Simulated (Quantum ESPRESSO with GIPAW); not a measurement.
# Parts of the ¹⁹F shielding in CaAlF₅

CaAlF₅ in the monoclinic space group C2/c. The magnetic shielding tensors come from a GIPAW calculation (PBEsol, Quantum ESPRESSO), after the atoms had been relaxed in the given cell. The method adds up four parts: the currents of the core electrons, of the valence electrons as smooth waves, and two corrections for what these waves miss close to the nucleus, one diamagnetic and one paramagnetic.

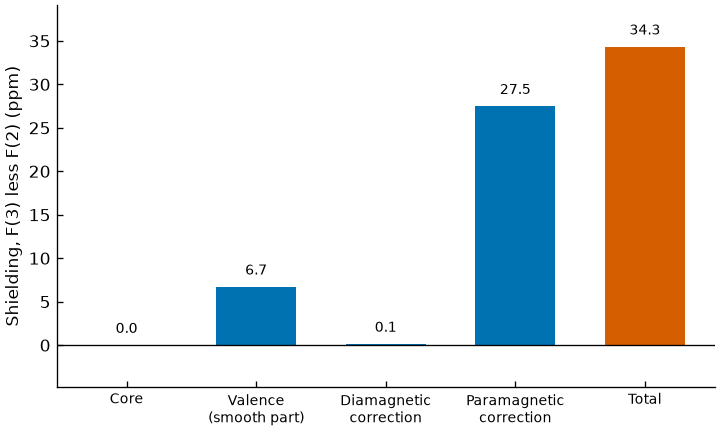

| site | neighbours | core | valence | diamagnetic corr. | paramagnetic corr. | shielding (ppm) |
| --- | --- | --- | --- | --- | --- | --- |
| F(2) | one Al and two Ca at 1.82 to 2.34 Å | 305.8 | 86.5 | 43.5 | −164.0 | 271.8 |
| F(1) | one Al and one Ca at 1.77 to 2.19 Å | 305.8 | 88.7 | 43.5 | −155.4 | 282.7 |
| F(3) | two Al and one Ca at 1.87 to 2.51 Å | 305.8 | 93.2 | 43.6 | −136.5 | 306.1 |

F(3) is shielded by 34.3 ppm more than F(2). Most of this, 27.5 ppm, comes from the paramagnetic correction. The core, though it shields strongly, is taken from the free atom and drops out of the difference. Paramagnetic currents need empty states that the field can mix in, so they answer to bonding far more than diamagnetic ones do.

Wall times in the study that this comes from, which may hold more runs than are used here (PBEsol, CaAlF5, 14 atoms, k-mesh 3×3×2, cutoff 55 Ry), all on 4 MPI ranks of Arm Neoverse V1, shared host:

| program | run | wall time |
| --- | --- | --- |
| Quantum ESPRESSO's pw.x | SCF | 67 s |
| Quantum ESPRESSO's gipaw.x | NMR shieldings | 10 min |

Each time is that of one step. Some steps read the files of earlier runs, which need not all be listed here.

[This study's Quantum ESPRESSO runs used a patched development version (8.0dev).]
